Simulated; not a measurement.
# Single-point calculation, with input and output: SbS

System: SbS (4 atoms in the cell).
Method: DFT PBE, scalar-relativistic, plane waves, PAW, no spin polarisation.

The structure derives from a Materials Project entry. Figures and captions count atoms from 1; the log counts them from 0 in places.

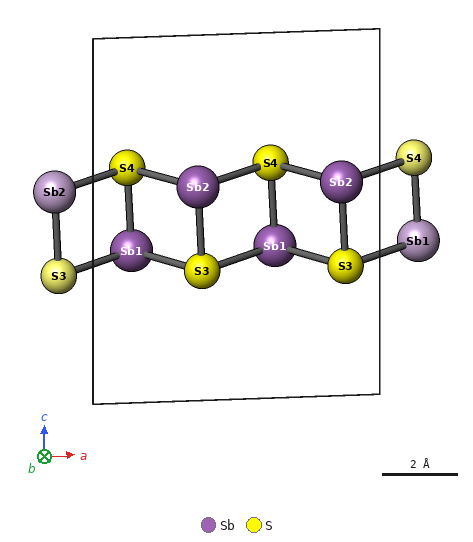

Fig. 1: The structure (ball-and-stick view of the 2 × 1 repeat of the cell, with the vacuum cut short, along the b axis; neighbours outside the cell are drawn fainter; atoms are numbered from 1 in the order of the input). Near neighbours in the crystal (not all of them lie inside the picture): Sb has 3 S at 2.42 to 2.90 Å; S has 3 Sb at 2.42 to 2.90 Å.

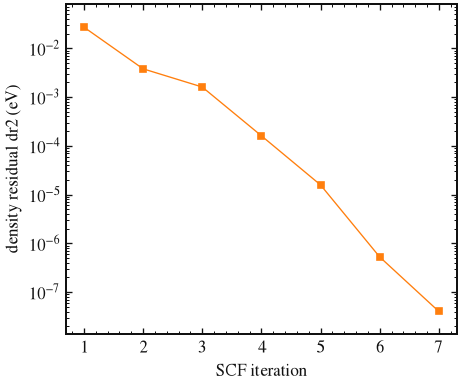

Fig. 2: Convergence of the self-consistent field: density residual dr2 against the SCF iteration. The residual falls at every step.

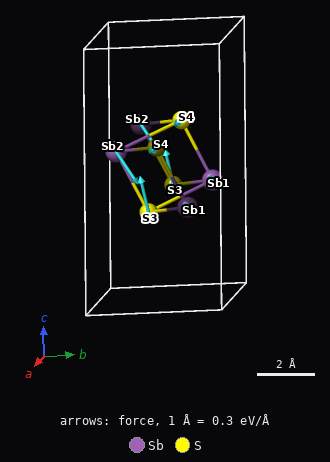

Fig. 3: Forces on the atoms as teal arrows (ball-and-stick view of the cell of the calculation, with the vacuum cut short, seen slightly off an axis; neighbours outside the cell are drawn fainter; atoms are numbered from 1 in the order of the input). The largest act on Sb2 (0.43 eV/Å); S3 (0.42 eV/Å); S4 (0.13 eV/Å). The geometry is not a stationary point of this energy.

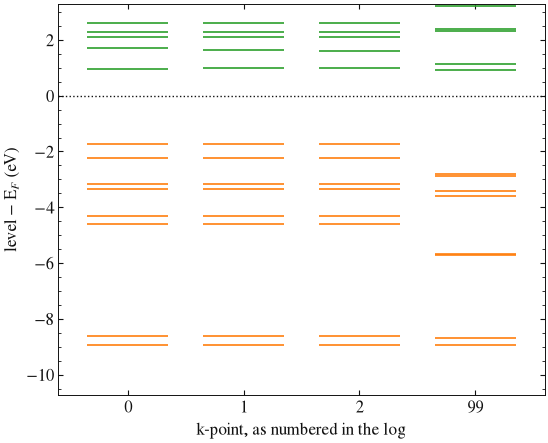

Fig. 4: Kohn–Sham levels near the Fermi level (dotted) at the few k-points that the log prints; levels within 0.02 eV of each other stand side by side. The system is metallic on the full mesh.

These pictures come from the run below.

### The input
```yaml
crystal:
  lattice:
    - [3.86944, 0.0, 0.0]
    - [0.05082, 5.007633, 0.0]
    - [0.372685, 1.096106, 10.297575]
  atoms:
    - { symbol: Sb, position: [0.269068, 0.807634, 0.421306] }
    - { symbol: Sb, position: [0.7329440123, 0.1837980921, 0.5815159403] }
    - { symbol: S, position: [0.76149, 0.424509, 0.361656] }
    - { symbol: S, position: [0.23851, 0.575491, 0.638344] }
basis:
  ecutwfc: 420
  fft_grid_basis: typed
kpoints:
  mp_grid: { grid: [8, 6, 4] }
hamiltonian:
  xc: pbe
  pseudopotentials: { kind: paw }
scf:
  occupations: { method: gaussian, width: 0.05 }
output:
  forces: true
  stress: true
  eigenvalues: true
  bader: true
  write_density: true
  volumetric_format: npy
```

Launch command:
```bash
dft run input.yaml --threads 1 --pin off --max-ram 2560MiB --backend cpu --events-out ev --progress --plain --runs-dir out
```

### Output
```
Engine: dft, aarch64-unknown-linux-gnu
Pseudopotentials: kind: paw
Pseudopotential: Sb, paw, valence charge 15, recommended cutoff 420 eV (normal), Sb.paw
Pseudopotential: S, paw, valence charge 6, recommended cutoff 420 eV (normal), S.paw
Functional definition: PBE
  parameter kappa = 0.804
  parameter beta = 0.06672455060314922
  exchange = pbe_x(kappa = kappa, mu = beta*pi^2/3)
  correlation = pbe_c(beta = beta)
Crystal: 4 atoms, lattice volume = 199.533 Å³
Basis set: ecut = 420 eV, 3927 PW (Γ), exchange–correlation on 54×72×144 points (8 copies of the dense FFT grid, shifted against one another)
Bands: 26, of which v1, the nominal top of the filled ones, is band 21 counted from 1 (20 counted from 0)
Symmetry: 1 space group operations
Space group: P1 (ITA 1), of the structure as read, at distance tolerance 5.8e-5 Å
k-points: 100 of 192 (time reversal used)
Non-local potential: Sb, projectors of the file, l = 0: 2, l = 1: 2, l = 2: 2, l = 3: 2
Non-local potential: S, projectors of the file, l = 0: 2, l = 1: 2, l = 2: 2
PAW form: soft (Blöchl's): semilocal exchange-correlation on the pseudo side does not see the compensation charge
PAW one-centre angular grid: Sb, 590 points (default); XC on 64 Gauss nodes
PAW one-centre angular grid: S, 110 points (default); XC on 64 Gauss nodes
Initial density: superposition of atomic densities (neutral atoms: chi_scale 0, normalization atom), corrected by the library's trained network
Initial wavefunctions: pseudopotential atomic-orbital guess
Functional: x = pbe(κ = 0.804, μ = 0.2195149727645171), c = pbe(β = 0.06672455060314922)
SCF iter   1: F=—  HF=-14773.296870 eV  |F-HF|=—  |Δ(HF+E_count)|=         —  Δρ=2.52e-3  dr2=2.72e-2  ethr=1.77e-3  ⟨swp⟩=7.6  Hψ=13136  notcnv=0
preconditioner: auto → LDOS  [insulator: Δε(μ)=0.280 eV  Ē_g=8.189 eV  σ=0.050 eV  W_gap=0.64  n_scr=32 (ndim 8)  ℏωp=12.3 eV  f_vac=0.437  D(μ)=1.30/eV (n_scr^D=2)  ε∞_Penn≈3.3  β→1.0]
SCF iter   2: F=—  HF=-14773.291792 eV  |F-HF|=—  |Δ(HF+E_count)|=   5.08e-3  Δρ=1.24e-3  dr2=3.80e-3  ethr=6.47e-5  ⟨swp⟩=3.3  Hψ=6496  notcnv=0  defer=77
SCF iter   3: F=—  HF=-14773.291519 eV  |F-HF|=—  |Δ(HF+E_count)|=   2.73e-4  Δρ=7.02e-4  dr2=1.61e-3  ethr=9.05e-6  ⟨swp⟩=2.0  Hψ=5046  notcnv=0  defer=77
SCF iter   4: F=—  HF=-14773.291055 eV  |F-HF|=—  |Δ(HF+E_count)|=   4.65e-4  Δρ=2.28e-4  dr2=1.61e-4  ethr=3.83e-6  ⟨swp⟩=3.0  Hψ=4876  notcnv=0  defer=77
SCF iter   5: F=—  HF=-14773.291006 eV  |F-HF|=—  |Δ(HF+E_count)|=   4.87e-5  Δρ=5.92e-5  dr2=1.58e-5  ethr=3.83e-7  ⟨swp⟩=2.7  Hψ=4519  notcnv=0  defer=77
SCF iter   6: F=—  HF=-14773.290990 eV  |F-HF|=—  |Δ(HF+E_count)|=   1.62e-5  Δρ=1.39e-5  dr2=5.27e-7  ethr=3.76e-8  ⟨swp⟩=3.0  Hψ=4667  notcnv=0  defer=77
SCF iter   7: F=-14773.290990 eV  HF=-14773.290990 eV  |F-HF|=1.90e-8  |Δ(HF+E_count)|=   9.02e-9  Δρ=3.42e-6  dr2=4.02e-8  ethr=2.38e-10  ⟨swp⟩=9.8  Hψ=12669  notcnv=0
SCF 1 converged in 7 iterations: F = -14773.290990 eV  dr2 = 4.02e-8
  greatest PAW one-centre occupation: 0.996 electrons in one spin orbital (limit 2), on the Sb atom at site 0 (counted from 0), in its partial waves of l = 2
SCF converged after 7 iterations
Free energy (F): -14773.290990 eV
Harris-Foulkes:  -14773.290990 eV  (|F-HF|=1.90e-8)
Internal energy: -14773.289511 eV  (E = F + TS)
E sigma→0 (E₀):  -14773.290251 eV
Entropy (-TS):   -0.001478 eV (-0.370 meV/atom)
Fermi energy:    2.109995 eV
--- Per-component energies (eV) ---
  E_band       = -632.505054
  E_kinetic    = 621.932948
  E_local      = -8732.461952  (includes V_loc(G=0)·N_el)
  E_nonlocal   = 780.954177
  E_hartree    = 4028.197885
  E_xc         = -468.694395
  E_vxc        = -363.863711  (∫ρ·V_xc dr)
  E_paw        = -10349.418639  (= ΣΔE_a)
  E_vpaw       = -995.470178  (= ΣTr[D̂ρ^β])
  E_aug_tail   = 0.000000  (compensation charges beyond the density's cutoff)
  E_ewald      = -653.799537
  E_smearing   = -0.001478  (= −TS)
  E_closure    = -0.000000  (closes the sum)
  Σ components = -14773.290990   (vs F -14773.290990, Δ=0.00e0)
--- Forces (eV/Å), atoms counted from 1 ---
  atom   1  Sb    -0.09225408    -0.08172964     0.00644648
  atom   2  Sb     0.08660197     0.22745603    -0.35405776
  atom   3  S      0.04440622    -0.04099254     0.41958234
  atom   4  S     -0.03875349    -0.10472911    -0.07197615
  max |Σ_I F_I| component: 5.10e-6 eV/Å
--- Stress (GPa, compression-positive) ---
        0.042686      -0.300070       0.023254
       -0.300070      -0.651622       0.132266
        0.023254       0.132265      -0.806777
  P = ⅓ Tr σ = -0.4719 GPa (-4.719 kbar)
--- Band table (eV; the first three rows and the last of 100) ---
  k-point 0: bands = ["-27.4480", "-27.4450", "-27.4365", "-27.4228", "-27.4202", "-27.4110", "-27.4027", "-27.3953", "-27.3867", "-27.3760", "-12.2782", "-10.5648", "-6.8133", "-6.5087", "-2.4854", "-2.2008", "-1.2366", "-1.0611", "-0.1129", "0.3745", "3.0786", "3.8325", "4.2148", "4.3848", "4.7219", "5.6241"]
  k-point 1: bands = ["-27.4480", "-27.4450", "-27.4365", "-27.4228", "-27.4202", "-27.4110", "-27.4027", "-27.3953", "-27.3867", "-27.3760", "-12.2782", "-10.5648", "-6.8133", "-6.5087", "-2.4852", "-2.1991", "-1.2366", "-1.0611", "-0.1158", "0.3745", "3.0848", "3.7648", "4.2153", "4.3849", "4.7221", "5.6959"]
  k-point 2: bands = ["-27.4480", "-27.4450", "-27.4364", "-27.4228", "-27.4202", "-27.4110", "-27.4027", "-27.3953", "-27.3867", "-27.3760", "-12.2782", "-10.5648", "-6.8133", "-6.5087", "-2.4851", "-2.1974", "-1.2366", "-1.0612", "-0.1187", "0.3744", "3.0918", "3.7033", "4.2156", "4.3850", "4.7222", "5.7296"]
  k-point 99: bands = ["-27.4396", "-27.4360", "-27.4286", "-27.4257", "-27.4178", "-27.4151", "-27.4029", "-27.3975", "-27.3863", "-27.3811", "-11.0003", "-10.8514", "-6.8161", "-6.5704", "-3.6064", "-3.5617", "-1.4793", "-1.3004", "-0.7735", "-0.7031", "3.0429", "3.2390", "4.4458", "4.4943", "5.3334", "5.4622"]
--- Bader charges: 4 sites ---
  site symbol  charge [e]  shift [e]
     0     Sb      0.7648     0.0003
     1     Sb      0.7371     0.0005
     2      S     -0.7478     0.0005
     3      S     -0.7541     0.0003
  estimated error of the sums over rays = 3.0e-4 e
```

### Summary

- outcome: converged
- space group (tolerance 0.01 Å): P1 (1)
- electrons treated: 42
- free energy: −14773.2910 eV
- Fermi energy: 2.110 eV
- gap on the k-point mesh: none (metallic)
- pressure: −0.47 GPa
- largest force (length of the vector): 0.430 eV/Å
- hardware: 1 thread of Arm Neoverse N1, 98 GiB of memory available, shared host
- wall time: 2.4 min
- peak memory: 0.62 GiB
